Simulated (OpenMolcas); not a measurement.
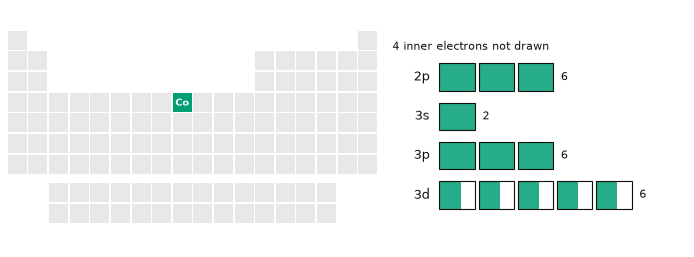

Left, the place of cobalt in the periodic table; right, the outer shells of the leading configuration of the lowest level: a box for each of the 2l + 1 orbitals, shaded by the share of the shell that is filled, with the electron count at the right.

Multiconfigurational calculation for Co³⁺ (part 1 of 2)

- system: Co³⁺, among 6 point charges of −2.2 e at 2.11 Å, trigonal prism (D3h), axial distortion 0.88, whose field is part of the energies.
- method: state-averaged CASSCF, active space 6 electrons in the shell 3d, basis ANO-RCC-VDZP, DKH2 scalar Hamiltonian, spin-orbit coupling by RASSI with atomic mean-field integrals (OpenMolcas)

## Input
```
&GATEWAY
Coord
1

Co 0.0 0.0 0.0
Basis=ANO-RCC-VDZP
Group=NoSym
NoMove
AngMom=0.0 0.0 0.0
AMFI
XField
6 Angstrom 0
1.444609 0.000000 1.537922 -2.200000
-0.722305 1.251068 1.537922 -2.200000
-0.722305 -1.251068 1.537922 -2.200000
1.444609 0.000000 -1.537922 -2.200000
-0.722305 1.251068 -1.537922 -2.200000
-0.722305 -1.251068 -1.537922 -2.200000
&SEWARD
&RASSCF
FileOrb=start.orb
Symmetry=1
Spin=5
nActEl=6 0 0
Inactive=9
Ras2=5
CIRoot=5 5 1
SDav=5
CIMx=300
Iter=120 100
PrWF=0.3
OrbListing=Nothing
MaxOrb=0
>>> COPY $Project.JobIph JOB001
&RASSCF
FileOrb=start.orb
Symmetry=1
Spin=3
nActEl=6 0 0
Inactive=9
Ras2=5
CIRoot=45 45 1
SDav=45
CIMx=300
Iter=120 100
PrWF=0.3
OrbListing=Nothing
MaxOrb=0
>>> COPY $Project.JobIph JOB002
&RASSCF
FileOrb=start.orb
Symmetry=1
Spin=1
nActEl=6 0 0
Inactive=9
Ras2=5
CIRoot=50 50 1
SDav=50
CIMx=300
Iter=120 100
PrWF=0.3
OrbListing=Nothing
MaxOrb=0
>>> COPY $Project.JobIph JOB003
&RASSI
NrOfJobIphs=3 5 45 50
1 2 3 4 5
1 2 3 4 5 6 7 8 9 10 11 12 13 14 15 16 17 18 19 20 21 22 23 24 25 26 27
28 29 30 31 32 33 34 35 36 37 38 39 40 41 42 43 44 45
1 2 3 4 5 6 7 8 9 10 11 12 13 14 15 16 17 18 19 20 21 22 23 24 25 26 27
28 29 30 31 32 33 34 35 36 37 38 39 40 41 42 43 44 45 46 47 48 49 50
IphNames
JOB001
JOB002
JOB003
EJob
SpinOrbit
DIPRint=1.0
SOCoupling=1000.0
Subsets=2
Property=9
'ANGMOM' 1 'ANGMOM' 2 'ANGMOM' 3 'MLTPL  1' 1 'MLTPL  1' 2 'MLTPL  1' 3
'AMFI' 1 'AMFI' 2 'AMFI' 3
SOProperty=3
'ANGMOM' 1 'ANGMOM' 2 'ANGMOM' 3
```

The file start.orb holds starting orbitals from an earlier step. A driver script formed the levels outside the program, from RASSI's spin-orbit matrix and the active-space energies, averaged over the components of each term or state.

Command:
```bash
OMP_NUM_THREADS=1 MOLCAS_MEM=1689 MOLCAS_PROJECT=a pymolcas a.inp > a.log  # once for each step of the input, in one work folder
```

## Log (extracts)
```
--- SEWARD ---
Basis set label: CO.ANO-RCC...5S4P2D1F.

      Electronic valence basis set:
      ------------------
      Associated Effective Charge  27.000000 au
      Associated Actual Charge     27.000000 au
      Nuclear Model: Point charge

      Shell  nPrim  nBasis  Cartesian Spherical Contaminant
         s      21       5        X
         p      15       4        X
         d      10       2                 X
         f       6       1                 X
                  Relativistic Douglas-Kroll-Hess integrals:
                    - DKH order of Hamiltonian: 2
                    - DKH order of Properties : 0
                  Atomic mean-field integrals
--- RASSCF ---
Wave function specifications:
      -----------------------------

      Number of closed shell electrons          18
      Number of electrons in active shells       6
      Max number of holes in RAS1 space          0
      Max nr of electrons in RAS3 space          0
      Number of inactive orbitals                9
      Number of active orbitals                  5
      Number of secondary orbitals              20
      Spin quantum number                      2.0
      State symmetry                             1
Orbital specifications:
      -----------------------

      Symmetry species                           1
                                                 a
      Frozen orbitals                            0
      Inactive orbitals                          9
      Active orbitals                            5
      RAS1 orbitals                              0
      RAS2 orbitals                              5
      RAS3 orbitals                              0
      Secondary orbitals                        20
      Deleted orbitals                           0
      Number of basis functions                 34
      Number of CSFs                             5
      Number of root(s) required                 5
      Iter CI   SX   CI       RASSCF       Energy    max ROT     max BLB   max BLB  Level Ln srch  Step   QN
          iter iter root      energy       change     param      element    value   shift minimum  type update
 Nr of preliminary CI iterations:   1
      Total energies have been shifted. Add                -1000.00 au
        1   1    8    0  -399.44369868    0.00E+00  -1.61E-01*  13  26 1  5.04E-01*  0.26   0.00    SX    NO
        2   1    8    0  -399.74659667   -3.03E-01* -4.09E-02    8  21 1  3.12E-01*  0.69   0.00    SX    NO
        3   1    8    0  -399.78032801   -3.37E-02*  1.76E-02    9  22 1 -5.99E-02*  0.54   0.00    SX    NO
        4   1    6    0  -399.78368070   -3.35E-03* -1.10E-02    8  21 1  3.24E-02*  0.59   0.00    SX    NO
        5   1    7    0  -399.78425087   -5.70E-04*  5.84E-03    9  22 1 -1.05E-02*  0.57   0.80    QN   YES
        6   1    6    0  -399.78436770   -1.17E-04*  9.30E-03   12  16 1 -3.03E-03*  0.57   1.54    QN   YES
        7   1    6    0  -399.78441121   -4.35E-05*  5.03E-03   12  16 1 -1.22E-03*  0.57   1.36    QN   YES
        8   1    6    0  -399.78441868   -7.47E-06*  1.13E-03   13  26 1 -5.05E-04*  0.57   1.22    QN   YES
        9   1    5    0  -399.78441936   -6.80E-07*  1.61E-04   12  15 1 -1.58E-04*  0.57   1.21    QN   YES
       10   1    5    0  -399.78441942   -5.76E-08*  4.18E-05   12  15 1 -3.71E-05   0.57   1.18    QN   YES
       11   1    4    0  -399.78441942   -3.43E-09   5.28E-06   12  25 1  1.27E-05   0.57   1.15    QN   YES
      Convergence after 11 iterations
       12   1    4    0  -399.78441942   -1.46E-10   5.28E-06   12  25 1  2.51E-06   0.57   1.15    QN   YES
      Natural orbitals and occupation numbers for root  1
      sym 1:   1.000000   1.000000   1.000000   1.000000   2.000000
      Natural orbitals and occupation numbers for root  2
      sym 1:   2.000000   1.000000   1.000000   1.000000   1.000000
      Natural orbitals and occupation numbers for root  3
      sym 1:   1.000000   1.000000   2.000000   1.000000   1.000000
::    RASSCF root number  1 Total energy:  -1399.80691238
::    RASSCF root number  2 Total energy:  -1399.80691238
::    RASSCF root number  3 Total energy:  -1399.77206370
::    RASSCF root number  4 Total energy:  -1399.76810433
::    RASSCF root number  5 Total energy:  -1399.76810430
--- RASSCF ---
Wave function specifications:
      -----------------------------

      Number of closed shell electrons          18
      Number of electrons in active shells       6
      Max number of holes in RAS1 space          0
      Max nr of electrons in RAS3 space          0
      Number of inactive orbitals                9
      Number of active orbitals                  5
      Number of secondary orbitals              20
      Spin quantum number                      1.0
      State symmetry                             1
Orbital specifications:
      -----------------------

      Symmetry species                           1
                                                 a
      Frozen orbitals                            0
      Inactive orbitals                          9
      Active orbitals                            5
      RAS1 orbitals                              0
      RAS2 orbitals                              5
      RAS3 orbitals                              0
      Secondary orbitals                        20
      Deleted orbitals                           0
      Number of basis functions                 34
      Number of CSFs                            45
      Number of root(s) required                45
      Iter CI   SX   CI       RASSCF       Energy    max ROT     max BLB   max BLB  Level Ln srch  Step   QN
          iter iter root      energy       change     param      element    value   shift minimum  type update
 Nr of preliminary CI iterations:   1
      Total energies have been shifted. Add                -1000.00 au
        1   1    7    0  -399.60576509    0.00E+00   7.84E-03   13  26 1 -2.20E-02*  0.57   0.00    SX    NO
        2   1    7    0  -399.60652733   -7.62E-04* -2.25E-03    9  22 1 -1.66E-02*  0.55   0.00    SX    NO
        3   1    6    0  -399.60662022   -9.29E-05*  2.35E-03   13  26 1 -2.47E-03*  0.55   0.00    SX    NO
        4   1    6    0  -399.60663850   -1.83E-05* -1.51E-03    9  22 1 -2.14E-03*  0.55   0.00    SX    NO
        5   1    6    0  -399.60664466   -6.16E-06* -2.64E-03   12  16 1 -7.44E-04*  0.55   1.40    QN   YES
        6   1    6    0  -399.60664953   -4.87E-06* -1.99E-03    8  20 1  8.70E-04*  0.55   1.76    LS   YES
        7   1    6    0  -399.60665064   -1.11E-06* -2.38E-04    8  20 1  1.20E-03*  0.55   1.01    QN   YES
        8   1    5    0  -399.60665117   -5.29E-07* -1.06E-04    8  20 1  2.81E-04*  0.55   1.31    QN   YES
        9   1    5    0  -399.60665122   -4.68E-08*  2.36E-05   12  15 1 -2.36E-05   0.55   1.10    QN   YES
       10   1    4    0  -399.60665122   -2.01E-09   1.06E-05    7  21 1 -1.33E-05   0.55   1.36    QN   YES
      Convergence after 10 iterations
       11   1    4    0  -399.60665122   -2.66E-10   1.06E-05    7  21 1 -2.48E-06   0.55   1.36    QN   YES
      Natural orbitals and occupation numbers for root  1
      sym 1:   1.687094   0.611523   1.532746   0.886700   1.281937
      Natural orbitals and occupation numbers for root  2
      sym 1:   1.687077   0.611468   1.281885   0.886754   1.532815
      Natural orbitals and occupation numbers for root  3
      sym 1:   1.456122   0.798487   1.490591   0.798556   1.456244
::    RASSCF root number  1 Total energy:  -1399.68290469
::    RASSCF root number  2 Total energy:  -1399.68290469
::    RASSCF root number  3 Total energy:  -1399.68286050
::    RASSCF root number  4 Total energy:  -1399.68284752
::    RASSCF root number  5 Total energy:  -1399.68119214
::    RASSCF root number  6 Total energy:  -1399.68119214
::    RASSCF root number  7 Total energy:  -1399.67902749
::    RASSCF root number  8 Total energy:  -1399.67722223
::    RASSCF root number  9 Total energy:  -1399.67722223
::    RASSCF root number 10 Total energy:  -1399.66026416
::    RASSCF root number 11 Total energy:  -1399.66026416
::    RASSCF root number 12 Total energy:  -1399.65930544
::    RASSCF root number 13 Total energy:  -1399.65930544
::    RASSCF root number 14 Total energy:  -1399.65836282
::    RASSCF root number 15 Total energy:  -1399.65636161
::    RASSCF root number 16 Total energy:  -1399.65633147
::    RASSCF root number 17 Total energy:  -1399.65462047
::    RASSCF root number 18 Total energy:  -1399.65462047
::    RASSCF root number 19 Total energy:  -1399.64888037
::    RASSCF root number 20 Total energy:  -1399.64888037
::    RASSCF root number 21 Total energy:  -1399.64563115
::    RASSCF root number 22 Total energy:  -1399.64059667
::    RASSCF root number 23 Total energy:  -1399.63767534
::    RASSCF root number 24 Total energy:  -1399.63767534
::    RASSCF root number 25 Total energy:  -1399.63720341
::    RASSCF root number 26 Total energy:  -1399.63720341
::    RASSCF root number 27 Total energy:  -1399.63650529
::    RASSCF root number 28 Total energy:  -1399.63650528
::    RASSCF root number 29 Total energy:  -1399.62674313
::    RASSCF root number 30 Total energy:  -1399.62670439
--- RASSCF ---
Wave function specifications:
      -----------------------------

      Number of closed shell electrons          18
      Number of electrons in active shells       6
      Max number of holes in RAS1 space          0
      Max nr of electrons in RAS3 space          0
      Number of inactive orbitals                9
      Number of active orbitals                  5
      Number of secondary orbitals              20
      Spin quantum number                      0.0
      State symmetry                             1
Orbital specifications:
      -----------------------

      Symmetry species                           1
                                                 a
      Frozen orbitals                            0
      Inactive orbitals                          9
      Active orbitals                            5
      RAS1 orbitals                              0
      RAS2 orbitals                              5
      RAS3 orbitals                              0
      Secondary orbitals                        20
      Deleted orbitals                           0
      Number of basis functions                 34
      Number of CSFs                            50
      Number of root(s) required                50
      Iter CI   SX   CI       RASSCF       Energy    max ROT     max BLB   max BLB  Level Ln srch  Step   QN
          iter iter root      energy       change     param      element    value   shift minimum  type update
 Nr of preliminary CI iterations:   1
      Total energies have been shifted. Add                -1000.00 au
        1   1    6    0  -399.51821908    0.00E+00   3.79E-03   10  27 1  9.78E-03*  0.54   0.00    SX    NO
        2   1    6    0  -399.51841332   -1.94E-04* -1.40E-03    9  22 1 -8.53E-03*  0.53   0.00    SX    NO
        3   1    6    0  -399.51844057   -2.72E-05*  1.50E-03   10  27 1  1.18E-03*  0.54   0.00    SX    NO
        4   1    6    0  -399.51844762   -7.06E-06* -1.02E-03    9  22 1 -1.19E-03*  0.53   0.00    SX    NO
        5   1    6    0  -399.51845074   -3.12E-06* -2.55E-03   12  16 1 -5.10E-04*  0.53   1.83    QN   YES
        6   1    6    0  -399.51845450   -3.75E-06* -1.25E-03    7  21 1  7.21E-04*  0.53   1.49    LS   YES
        7   1    6    0  -399.51845496   -4.60E-07* -1.97E-04    7  21 1  9.55E-04*  0.53   1.00    QN   YES
        8   1    5    0  -399.51845531   -3.51E-07* -7.53E-05    7  21 1  2.46E-04*  0.53   1.33    QN   YES
        9   1    5    0  -399.51845534   -2.98E-08*  1.48E-05   12  15 1 -1.59E-05   0.53   1.07    QN   YES
       10   1    4    0  -399.51845534   -1.05E-09   8.33E-06    8  20 1 -8.29E-06   0.53   1.47    QN   YES
      Convergence after 10 iterations
       11   1    4    0  -399.51845534   -1.80E-10   8.33E-06    8  20 1 -1.87E-06   0.53   1.47    QN   YES
      Natural orbitals and occupation numbers for root  1
      sym 1:   1.634723   0.571689   1.634723   1.587177   0.571689
      Natural orbitals and occupation numbers for root  2
      sym 1:   1.809784   0.608270   1.086891   1.566522   0.928533
      Natural orbitals and occupation numbers for root  3
      sym 1:   1.809706   0.608269   1.086851   1.566640   0.928534
::    RASSCF root number  1 Total energy:  -1399.63508243
::    RASSCF root number  2 Total energy:  -1399.63192761
::    RASSCF root number  3 Total energy:  -1399.63192761
::    RASSCF root number  4 Total energy:  -1399.62532149
::    RASSCF root number  5 Total energy:  -1399.62532149
::    RASSCF root number  6 Total energy:  -1399.62337309
::    RASSCF root number  7 Total energy:  -1399.62336839
::    RASSCF root number  8 Total energy:  -1399.61759592
::    RASSCF root number  9 Total energy:  -1399.61759592
::    RASSCF root number 10 Total energy:  -1399.60509828
::    RASSCF root number 11 Total energy:  -1399.60382176
::    RASSCF root number 12 Total energy:  -1399.60382176
::    RASSCF root number 13 Total energy:  -1399.60256955
::    RASSCF root number 14 Total energy:  -1399.60254784
::    RASSCF root number 15 Total energy:  -1399.59792023
::    RASSCF root number 16 Total energy:  -1399.59792017
::    RASSCF root number 17 Total energy:  -1399.59732233
::    RASSCF root number 18 Total energy:  -1399.59732232
::    RASSCF root number 19 Total energy:  -1399.59599043
::    RASSCF root number 20 Total energy:  -1399.59599043
::    RASSCF root number 21 Total energy:  -1399.59218867
::    RASSCF root number 22 Total energy:  -1399.59218867
::    RASSCF root number 23 Total energy:  -1399.57742515
::    RASSCF root number 24 Total energy:  -1399.55894939
::    RASSCF root number 25 Total energy:  -1399.55894938
::    RASSCF root number 26 Total energy:  -1399.55628954
::    RASSCF root number 27 Total energy:  -1399.55628954
::    RASSCF root number 28 Total energy:  -1399.55595745
::    RASSCF root number 29 Total energy:  -1399.54178846
::    RASSCF root number 30 Total energy:  -1399.53487362
```

(Continued in part 2.) Outcome of the run: converged.

The OpenMolcas run behind this took 27 s on one thread of Arm Neoverse V1. The host was shared, so the time is rough.
